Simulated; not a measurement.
# CH₄Cl₃NSi: a spread of methods and bases, part 2 of 2

Gaussian basis; the settings change from run to run.

**7. r2SCANh/cc-pVTZ**

File in.yaml:

```yaml
crystal:
  periodic: [false, false, false]
  atoms:
    - {symbol: C, position_ang: [0.362661, -1.199626, 0.755704]}
    - {symbol: N, position_ang: [0.649575, -0.077052, -0.115897]}
    - {symbol: Si, position_ang: [-0.464403, 1.085464, -0.595751]}
    - {symbol: Cl, position_ang: [-2.031157, 0.346353, -1.680231]}
    - {symbol: Cl, position_ang: [0.523826, 2.443451, -1.739279]}
    - {symbol: Cl, position_ang: [-1.295599, 1.986267, 1.030059]}
    - {symbol: H, position_ang: [1.222978, -1.420215, 1.391636]}
    - {symbol: H, position_ang: [0.092920, -2.105199, 0.202472]}
    - {symbol: H, position_ang: [-0.470552, -0.948709, 1.414685]}
    - {symbol: H, position_ang: [1.492851, -0.161834, -0.660298]}
basis:
  gaussian: {orbitals: cc-pVTZ}
hamiltonian: {xc: {name: r2SCANh}}
```

On the command line:

```sh
> dft run in.yaml --threads 8 --pin off --events-out ev --progress --plain --max-ram 18278MiB
```

The program printed, shortened:

```text
Functional definition: r2SCANh
  name "r2SCANh"
  cite "Bursch, Neugebauer, Ehlert & Grimme, J. Chem. Phys. 156, 134105 (2022) doi:10.1063/5.0086040"
  cite "Furness, Kaplan, Ning, Perdew & Sun, J. Phys. Chem. Lett. 11, 8208 (2020) doi:10.1021/acs.jpclett.0c02405"
  cite "Furness, Kaplan, Ning, Perdew & Sun, J. Phys. Chem. Lett. 11, 9248 (2020) doi:10.1021/acs.jpclett.0c03077"
  parent r2scan
[...]
1673 factors; their error is unknown
[...]
mean field -48041.14465681 eV, -1765.4795026802 hartree, gradient 6.7e-5 eV, S^2 0.000000; 0 other end points of the search recorded, 0 dependent functions left out
reference -48041.14466713 eV, -1765.4795030597 hartree; 41, 41 occupied and 211, 211 virtual orbitals, 1673 factors
Total energy: -48041.14466713 eV, -1765.4795030597 hartree
```

Wall time 3.4 s (8 threads of Arm Neoverse V2, shared host); peak memory 0.74 GiB.

**8. rPW86-PBE/6-31G**

Options: density fitting with cc-pVTZ-jkfit, D4 dispersion, the search for lower states set to off.

in.yaml, as its differences from that of step 7:

```diff
@@ -14,3 +14,4 @@
 basis:
-  gaussian: {orbitals: cc-pVTZ}
-hamiltonian: {xc: {name: r2SCANh}}
+  gaussian: {orbitals: 6-31G, fitting: {mean_field: cc-pVTZ-jkfit}}
+hamiltonian: {xc: {name: rPW86-PBE}, dispersion: d4}
+scf: {lower_state_search: off}
```

Launched as before.

The program printed, shortened:

```text
Functional definition: rPW86-PBE
  name "rPW86-PBE"
  cite "Murray, Lee & Langreth, J. Chem. Theory Comput. 5, 2754 (2009) doi:10.1021/ct900365q"
  cite "Perdew, Burke & Ernzerhof, Phys. Rev. Lett. 77, 3865 (1996) doi:10.1103/PhysRevLett.77.3865"
  parent pbe
[...]
762 factors; integrals over basis functions are off by at most 1.6e-3 eV
[...]
mean field -48080.55507864 eV, -1766.9278089694 hartree, gradient 3.1e-6 eV, S^2 0.000000; 0 other end points of the search recorded, 0 dependent functions left out
reference -48080.55518064 eV, -1766.9278127177 hartree; 41, 41 occupied and 37, 37 virtual orbitals, 762 factors
Total energy: -48080.96912370 eV, -1766.9430248447 hartree
Checks for a lower state left out: stability, starts, cluster_reference, orbital_swaps, neighbouring_geometries, increment
```

Run time: 0.55 s. Hardware: 8 threads of Arm Neoverse V2, shared host; peak memory 0.53 GiB.

**9. PBE0/def2-TZVPD**

Set apart from the defaults: coordinates scaled by 0.96, a point charge of 2.00 e beside it.

File in.yaml:

```yaml
crystal:
  periodic: [false, false, false]
  atoms:
    - {symbol: C, position_ang: [0.348155, -1.151641, 0.725476]}
    - {symbol: N, position_ang: [0.623592, -0.073970, -0.111261]}
    - {symbol: Si, position_ang: [-0.445827, 1.042045, -0.571921]}
    - {symbol: Cl, position_ang: [-1.949911, 0.332499, -1.613021]}
    - {symbol: Cl, position_ang: [0.502873, 2.345713, -1.669708]}
    - {symbol: Cl, position_ang: [-1.243775, 1.906816, 0.988857]}
    - {symbol: H, position_ang: [1.174059, -1.363407, 1.335971]}
    - {symbol: H, position_ang: [0.089203, -2.020991, 0.194373]}
    - {symbol: H, position_ang: [-0.451730, -0.910760, 1.358097]}
    - {symbol: H, position_ang: [1.433137, -0.155360, -0.633886]}
basis:
  gaussian: {orbitals: def2-TZVPD, point_charges: [{charge: 2.00, position_ang: [4.927, 0.265, -0.888]}]}
hamiltonian: {xc: {name: PBE0}}
output: {forces: true}
```

Same command.

The program printed, shortened:

```text
Functional definition: PBE0
  name "PBE0"
  cite "Adamo & Barone, J. Chem. Phys. 110, 6158 (1999) doi:10.1063/1.478522"
  cite "Perdew, Burke & Ernzerhof, Phys. Rev. Lett. 77, 3865 (1996) doi:10.1103/PhysRevLett.77.3865"
  parent pbe
[...]
1777 factors; their error is unknown
[...]
mean field -48026.37616277 eV, -1764.9367705349 hartree, gradient 5.7e-5 eV, S^2 0.000000; 2 other end points of the search recorded, 0 dependent functions left out
[...]
reference -48026.37622044 eV, -1764.9367726540 hartree; 41, 41 occupied and 250, 250 virtual orbitals, 1777 factors
Total energy: -48026.37622044 eV, -1764.9367726540 hartree
Atom 0 at     0.348155    -1.151641     0.725476 Å, force    -0.033603    -0.632601     0.268113 eV/Å
Atom 1 at     0.623592    -0.073970    -0.111261 Å, force     1.572267    -0.241906     0.564450 eV/Å
Atom 2 at    -0.445827     1.042045    -0.571921 Å, force    -2.284841     0.994419    -0.108183 eV/Å
Atom 3 at    -1.949911     0.332499    -1.613021 Å, force    -1.085119    -0.734966    -0.948272 eV/Å
Atom 4 at     0.502873     2.345713    -1.669708 Å, force     1.600015     1.514451    -1.391114 eV/Å
Atom 5 at    -1.243775     1.906816     0.988857 Å, force    -0.549421     0.817165     1.482734 eV/Å
Atom 6 at     1.174059    -1.363407     1.335971 Å, force     1.189971    -0.468477     1.182381 eV/Å
Atom 7 at     0.089203    -2.020991     0.194373 Å, force    -0.455077    -1.411141    -0.787520 eV/Å
Atom 8 at    -0.451730    -0.910760     1.358097 Å, force    -1.228231     0.286319     1.093750 eV/Å
Atom 9 at     1.433137    -0.155360    -0.633886 Å, force     1.636259    -0.286386    -1.379724 eV/Å
Dipole moment:    -0.530405    -0.312768     0.190583 e Å
```

It took 6 s on 8 threads of Arm Neoverse V2, shared host; peak memory 1.3 GiB.

Largest force 2.606 eV/Å, dipole 3.10 D.

**10. HSE06/aug-cc-pVTZ**

Set apart from the defaults: density fitting with cc-pVTZ-jkfit, D3(BJ) dispersion.

File in.yaml:

```yaml
crystal:
  periodic: [false, false, false]
  atoms:
    - {symbol: C, position_ang: [0.362661, -1.199626, 0.755704]}
    - {symbol: N, position_ang: [0.649575, -0.077052, -0.115897]}
    - {symbol: Si, position_ang: [-0.464403, 1.085464, -0.595751]}
    - {symbol: Cl, position_ang: [-2.031157, 0.346353, -1.680231]}
    - {symbol: Cl, position_ang: [0.523826, 2.443451, -1.739279]}
    - {symbol: Cl, position_ang: [-1.295599, 1.986267, 1.030059]}
    - {symbol: H, position_ang: [1.222978, -1.420215, 1.391636]}
    - {symbol: H, position_ang: [0.092920, -2.105199, 0.202472]}
    - {symbol: H, position_ang: [-0.470552, -0.948709, 1.414685]}
    - {symbol: H, position_ang: [1.492851, -0.161834, -0.660298]}
basis:
  gaussian: {orbitals: aug-cc-pVTZ, fitting: {mean_field: cc-pVTZ-jkfit}}
hamiltonian: {xc: {name: HSE06}, dispersion: d3bj}
output: {forces: true}
```

Launched as before.

The program printed, shortened:

```text
Functional definition: HSE06
  name "HSE06"
  cite "Heyd, Scuseria & Ernzerhof, J. Chem. Phys. 118, 8207 (2003) doi:10.1063/1.1564060"
  cite "Krukau, Vydrov, Izmaylov & Scuseria, J. Chem. Phys. 125, 224106 (2006) doi:10.1063/1.2404663"
  cite "Heyd & Scuseria, J. Chem. Phys. 120, 7274 (2004) doi:10.1063/1.1668634"
  cite "Ernzerhof & Perdew, J. Chem. Phys. 109, 3313 (1998) doi:10.1063/1.476928"
  cite "Perdew, Burke & Ernzerhof, Phys. Rev. Lett. 77, 3865 (1996) doi:10.1103/PhysRevLett.77.3865"
  parent pbe
[...]
  # The whole range is PBE's own exchange, as in plane waves. The composition of these papers is wPBEh.
[...]
762 factors; integrals over basis functions are off by at most 6.5e-1 eV
762 factors; integrals over basis functions are off by at most 1.9e-6 eV
[...]
Atom 0 at     0.362661    -1.199626     0.755704 Å, force    -0.011771    -0.036594     0.028954 eV/Å
Atom 1 at     0.649575    -0.077052    -0.115897 Å, force     0.176733    -0.140264     0.037562 eV/Å
Atom 2 at    -0.464403     1.085464    -0.595751 Å, force     0.010063    -0.001668    -0.003226 eV/Å
Atom 3 at    -2.031157     0.346353    -1.680231 Å, force    -0.167594    -0.075291    -0.114184 eV/Å
Atom 4 at     0.523826     2.443451    -1.739279 Å, force     0.095735     0.135859    -0.113265 eV/Å
Atom 5 at    -1.295599     1.986267     1.030059 Å, force    -0.087491     0.094036     0.166914 eV/Å
Atom 6 at     1.222978    -1.420215     1.391636 Å, force    -0.018249     0.005783    -0.015117 eV/Å
Atom 7 at     0.092920    -2.105199     0.202472 Å, force     0.005087     0.017287     0.012489 eV/Å
Atom 8 at    -0.470552    -0.948709     1.414685 Å, force     0.013687    -0.004972    -0.010218 eV/Å
Atom 9 at     1.492851    -0.161834    -0.660298 Å, force    -0.016200     0.005824     0.010092 eV/Å
Dipole moment:     0.333325    -0.407524     0.122091 e Å
```

Run time: 5.5 s. Hardware: 8 threads of Arm Neoverse V2, shared host; peak memory 1.8 GiB.

Largest force 0.229 eV/Å, dipole 2.60 D.

**11. The runs in one table**

```
               level  charge  multiplicity              geometry  functions  energy (eV)    time
         RPBE/6-31G*       0             1               relaxed        114   -48035.952   0.5 s
    B97M-V/def2-TZVP       0             1               relaxed        234   -48033.610   5.5 s
r2SCAN0/x2c-TZVPPall       0             1                shaken        286   -48169.494   5.5 s
       B3LYP/cc-pVDZ       0             1               relaxed        120   -48161.665     1 s
    MP2/ANO-RCC-VTZP       1             2                scaled        252   -48106.369    44 s
     r2SCANh/cc-pVTZ       0             1               relaxed        252   -48041.145   3.4 s
     rPW86-PBE/6-31G       0             1               relaxed         78   -48080.969  0.55 s
     PBE0/def2-TZVPD       0             1  scaled, point charge        291   -48026.376     6 s
   HSE06/aug-cc-pVTZ       0             1               relaxed        384   -48026.726   5.5 s
```

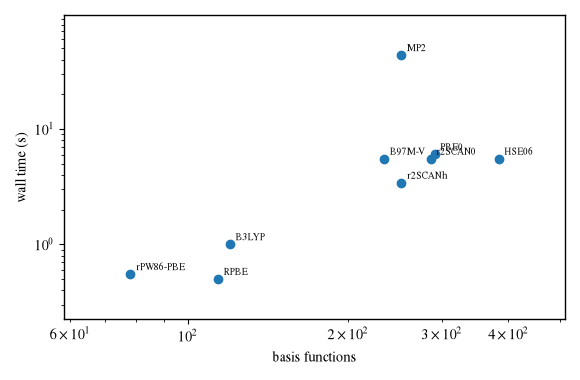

Wall time against the number of basis functions (shared host).

**12. Results**

What follows sums up all 2 parts.

| quantity | value |
| --- | --- |
| runs | 9 |
| quickest | RPBE/6-31G*, 0.5 s |
| slowest | MP2/ANO-RCC-VTZP, 44 s |
| spread of total energies, same state and geometry | 134.9 eV |
| dipole, same state and geometry | 2.52 to 2.60 D |

What this shows: Run time spans a factor of 87, from RPBE/6-31G* to MP2/ANO-RCC-VTZP. The jobs differ in tasks and options as well as level. The totals spread over 135 eV; they can't be compared across methods or bases. Some of these runs are scalar-relativistic and others not, which shifts the totals of all-electron atoms past neon by eV; core potentials, where a basis has them, take the core out of the total altogether. At the PBE0-D4/def2-TZVP geometry and in the same state, runs without warnings or point charges leave forces up to 0.23 eV/Å (HSE06/aug-cc-pVTZ), against 21.9 eV/Å where the atoms were moved.
